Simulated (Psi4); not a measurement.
**HBS (hydrogen boron sulfide), step by step**

Aim: a structure relaxation (r2SCAN-3c/def2-mTZVPP), then the harmonic vibrations, then a single-point energy (SCS-MP2/aug-cc-pVDZ) of HBS (hydrogen boron sulfide). 

The calculation is run with Psi4 1.11.

**The experiment to reproduce.**

From NIST CCCBDB, for the gas: dipole moment 1.3 D.

How close the calculation comes is told below.

**1. The system as given**

The species is HBS (3 atoms), meant as a singlet with charge 0. As SMILES, `B=S`. The shape is that of a PBE0-D4/def2-TZVP optimisation. The run starts from this shape.

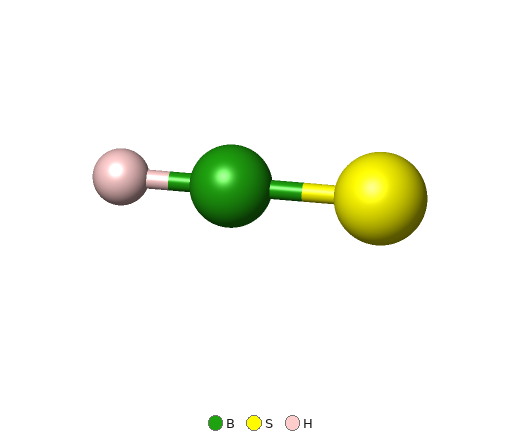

The structure, seen from a chosen angle (boron green, sulfur yellow, hydrogen pink).

**2. A geometry optimisation at r2SCAN-3c/def2-mTZVPP (density fitting) (run 1)**

Input file job.in:

```
memory 1600 MB

molecule {
  B     -0.038660    -0.014560     0.134750
  S      0.399170     0.147640    -1.393290
  H     -0.360510    -0.133080     1.258530
  symmetry c1
}

set globals {
  geom_maxiter 60
}

e_tot, wfn = optimize("r2scan-3c", return_wfn=True)
```

On the command line:

```sh
$ psi4 -n 1 job.in job.out
```

job.out:

```text
[...]
  Running in c1 symmetry.
[...]
  Nuclear repulsion =   31.801084826958359
[...]
  Multiplicity = 1
[...]
  Nalpha       = 11
  Nbeta        = 11
[...]
    Number of basis functions: 51
[...]
   @DF-RKS iter   1:  -423.50910591912822   -2.79507e-01   8.33149e-03 DIIS/ADIIS
[...]
   @DF-RKS iter   6:  -423.61566282588177   -2.27374e-13   3.42767e-09 DIIS
[...]
    Orbital Energies [Eh]
    ---------------------
    Doubly Occupied:
       1A    -88.561308     2A     -7.857970     3A     -6.688944
       4A     -5.801096     5A     -5.800270     6A     -5.800270
       7A     -0.697353     8A     -0.456530     9A     -0.357085
      10A     -0.281073    11A     -0.281073
[...]
  @DF-RKS Final Energy:  -423.61566282588177
   => Energetics <=
    Nuclear Repulsion Energy =             31.6912349434036855
    One-Electron Energy =                -646.3108931008662239
    Two-Electron Energy =                 221.0284220301113010
    DFT Exchange-Correlation Energy =     -30.0261624548830319
    Empirical Dispersion Energy =           0.0017357563524435
    VV10 Nonlocal Energy =                  0.0000000000000000
    Total Energy =                       -423.6156628258817705
[...]
 Multipole Moments:
 ------------------------------------------------------------------------------------
     Multipole            Electronic (a.u.)      Nuclear  (a.u.)        Total (a.u.)
 ------------------------------------------------------------------------------------
 L = 1.  Multiply by 2.5417464519 to convert [e a0] to [Debye]
 Dipole X            :          0.0524772           -0.1098246           -0.0573474
 Dipole Y            :         -0.5083597            1.0619677            0.5536081
 Dipole Z            :         -0.0000000            0.0000000           -0.0000000
 Magnitude           :                                                    0.5565704
[...]
  -Total Gradient:
     Atom            X                  Y                   Z
    ------   -----------------  -----------------  -----------------
       1        0.000034250782    -0.000431388881    -0.000000000000
       2        0.000047983022    -0.000418558088    -0.000000000000
       3        0.000049307002    -0.000417075708     0.000000000000
[...]
    Final optimized geometry and variables:
    Molecular point group: c1
    Full point group: C1
    Geometry (in Angstrom), charge = 0, multiplicity = 1:
    B           -0.117422247380     1.133335679496    -0.000000000000
    S            0.047933970701    -0.462715001844     0.000000000000
    H           -0.237948986964     2.298730759200     0.000000000000
    Psi4 run time: 0:00:14.37
[...]
```

Standard output:

```text
Optimizer: Optimization complete!
```

It took 16 s on 1 thread of AMD EPYC 7R32 (Zen 2), shared host; peak memory 0.45 GiB.

Step by step:

| step | energy from the first frame kept (eV) | largest force (eV/Å) |
| --- | --- | --- |
| 0 | 0.0000 | 0.4364 |
| 1 | -0.0015 | 0.0345 |
| 2 | -0.0015 | 0.0223 |

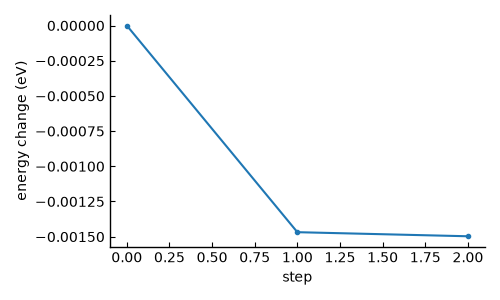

Energy along the run.

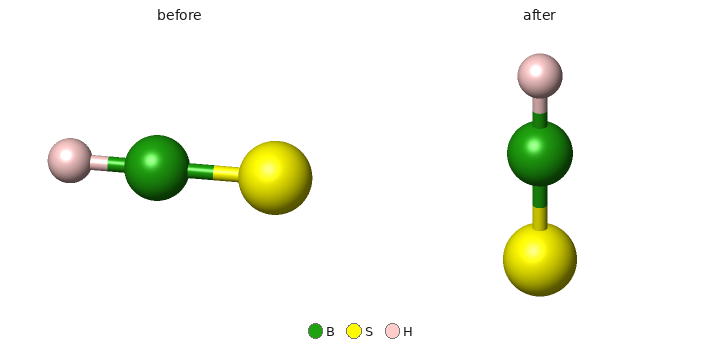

Before and after, at one scale.

After the run. Bond lengths: B1–S2 1.605 Å, B1–H3 1.172 Å. Angles: S2–B1–H3 180.0°.

**3. The harmonic vibrations at r2SCAN-3c/def2-mTZVPP (density fitting) (run 2)**

Input file input.dat:

```
memory 1600 mb

molecule molecule1 {
  B      0.00000000     0.00000000    -0.27273850
  S      0.00000000     0.00000000     2.75950281
  H      0.00000000     0.00000000    -2.48676242
  units au
}

set {
  t                          298.15
  rotational_symmetry_number 1
}

e, wfn = freq('r2scan-3c', return_wfn=True)
print_variables()
```

On the command line:

```sh
$ psi4 -i input.dat -o output.dat -n 1
```

output.dat (excerpt; [...] marks lines left out):

```text
[...]
  Running in c2v symmetry.
[...]
  Nuclear repulsion =   31.691244640100791
[...]
  Multiplicity = 1
[...]
  Nalpha       = 11
  Nbeta        = 11
[...]
    Number of basis functions: 51
[...]
   @DF-RKS iter   1:  -423.51132231529471   -2.86517e-01   1.38171e-02 ADIIS/DIIS
[...]
  Running in cs symmetry.
[...]
   @DF-RKS iter  10:  -423.61566265138737   -1.59162e-12   9.87283e-09 DIIS
[...]
  @DF-RKS Final Energy:  -423.61566265138737
   => Energetics <=
    Nuclear Repulsion Energy =             31.6912376486921623
    One-Electron Energy =                -646.3108988526900021
    Two-Electron Energy =                 221.0284246727160280
    DFT Exchange-Correlation Energy =     -30.0261618799534986
    Empirical Dispersion Energy =           0.0017357598479177
    VV10 Nonlocal Energy =                  0.0000000000000000
    Total Energy =                       -423.6156626513873675
[...]
 Multipole Moments:
 ------------------------------------------------------------------------------------
     Multipole            Electronic (a.u.)      Nuclear  (a.u.)        Total (a.u.)
 ------------------------------------------------------------------------------------
[...]
  -Total Gradient:
     Atom            X                  Y                   Z
    ------   -----------------  -----------------  -----------------
       1        0.000000000000    -0.000124840706     0.000434581454
       2        0.000000000000     0.000055187675     0.000420644121
       3        0.000000000000     0.000072851412     0.000418619732
[...]
  ==> Harmonic Vibrational Analysis <==
[...]
  Freq [cm^-1]                 717.2072            717.2073           1190.2747
[...]
  IR activ [km/mol]             0.0348              0.0348             44.9040
[...]
  Freq [cm^-1]                2850.5432
[...]
  IR activ [km/mol]            18.9156
[...]
  Total E_0, Enthalpy at 0 [K]                                                         -423.60318933 [Eh]
[...]
  Total H, Enthalpy at  298.15 [K]                                                     -423.59965539 [Eh]
[...]
  Total G, Gibbs energy at  298.15 [K]                                                 -423.62406689 [Eh]
[...]
```

Wall time 42 s (1 thread of AMD EPYC 7R32 (Zen 2), shared host); peak memory 0.44 GiB.

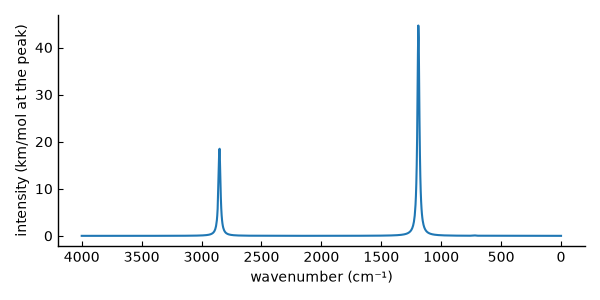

Harmonic infrared spectrum, unscaled, lines broadened by 10 cm⁻¹.

**4. The energy at SCS-MP2/aug-cc-pVDZ (density fitting) (run 3)**

Input file calc.dat:

```
memory 1600 MB

molecule molecule1 {
  0 1
  B      0.441391     1.215006    -0.783557
  S      0.203105    -0.354366    -1.018100
  H      0.615435     2.360921    -0.612504
  units angstrom
}

set basis aug-cc-pVDZ
set reference rhf
set freeze_core true

energy_value = energy('scs-mp2')
```

On the command line:

```sh
$ psi4 -i calc.dat -o calc.out -n 1
```

calc.out:

```text
[...]
  Running in cs symmetry.
[...]
  Nuclear repulsion =   31.691243273425698
[...]
  Multiplicity = 1
[...]
  Nalpha       = 11
  Nbeta        = 11
[...]
    Number of basis functions: 59
[...]
   @RHF iter   1:  -422.80090128433329   -6.71135e-01   3.44501e-03 DIIS/ADIIS
[...]
   @RHF iter  10:  -422.81725072274878    0.00000e+00   1.49895e-09 DIIS
[...]
    Orbital Energies [Eh]
    ---------------------
    Doubly Occupied:
       1Ap   -91.948152     2Ap    -8.953665     3Ap    -7.687098
       4Ap    -6.635260     5Ap    -6.632918     1App   -6.632918
       6Ap    -0.971827     7Ap    -0.662193     8Ap    -0.520347
       2App   -0.402511     9Ap    -0.402511
[...]
  @RHF Final Energy:  -422.81725072274878
   => Energetics <=
    Nuclear Repulsion Energy =             31.6912432734256981
    One-Electron Energy =                -646.1181911349692655
    Two-Electron Energy =                 191.6096971387947860
    Total Energy =                       -422.8172507227487813
[...]
 Multipole Moments:
 ------------------------------------------------------------------------------------
     Multipole            Electronic (a.u.)      Nuclear  (a.u.)        Total (a.u.)
 ------------------------------------------------------------------------------------
 L = 1.  Multiply by 2.5417464519 to convert [e a0] to [Debye]
 Dipole X            :          0.0238763           -0.1104161           -0.0865398
 Dipole Y            :         -0.2310898            1.0619061            0.8308163
 Dipole Z            :          0.0000000            0.0000000            0.0000000
 Magnitude           :                                                    0.8353113
[...]
	SCS-MP2 Total Energy (a.u.)        :  -423.03131683956377
	SOS-MP2 Total Energy (a.u.)        :  -423.03012472222008
	SCSN-MP2 Total Energy (a.u.)       :  -422.91000469595485
[...]
	SOS-PI-MP2 Total Energy (a.u.)     :  -423.04649964525635
[...]
	MP2 Total Energy (a.u.)            :  -423.03370107425116
[...]
```

Wall time 3.9 s (1 thread of AMD EPYC 7R32 (Zen 2), shared host); peak memory 0.29 GiB.

**5. Outcome**

```
                                                                               quantity             value
                                  run 1, r2SCAN-3c/def2-mTZVPP: total energy at the end     -423.61566 Eh
                                            run 1, r2SCAN-3c/def2-mTZVPP: dipole moment            1.41 D
                                              run 1, r2SCAN-3c/def2-mTZVPP: HOMO energy          -7.65 eV
                                              run 1, r2SCAN-3c/def2-mTZVPP: LUMO energy          -1.83 eV
                                            run 1, r2SCAN-3c/def2-mTZVPP: HOMO–LUMO gap           5.82 eV
                               run 2, r2SCAN-3c/def2-mTZVPP: lowest harmonic wavenumber          717 cm⁻¹
                              run 2, r2SCAN-3c/def2-mTZVPP: highest harmonic wavenumber         2851 cm⁻¹
                                        run 2, r2SCAN-3c/def2-mTZVPP: zero-point energy       32.7 kJ/mol
run 2, r2SCAN-3c/def2-mTZVPP: ideal-gas entropy at 298.15 K (symmetry number 1 as used)  51.4 cal/(mol K)
                                               run 3, SCS-MP2/aug-cc-pVDZ: total energy     -423.03132 Eh
                        run 3, SCS-MP2/aug-cc-pVDZ: HOMO energy (Hartree–Fock orbitals)         -10.95 eV
                        run 3, SCS-MP2/aug-cc-pVDZ: LUMO energy (Hartree–Fock orbitals)           1.26 eV
                      run 3, SCS-MP2/aug-cc-pVDZ: HOMO–LUMO gap (Hartree–Fock orbitals)          12.21 eV
                run 3, SCS-MP2/aug-cc-pVDZ: correlation energy (6 core orbitals frozen)        -214.1 mEh
```

What this shows: The optimisation (run 1, r2SCAN-3c/def2-mTZVPP) took 3 steps and changed the energy by -0.001 eV. At r2SCAN-3c/def2-mTZVPP: The measured dipole moment is 1.30 D (NIST CCCBDB); the computed value is 0.11 D (9 %) too high. All 4 modes (run 2, r2SCAN-3c/def2-mTZVPP) are real, so the shape is a minimum at this level.
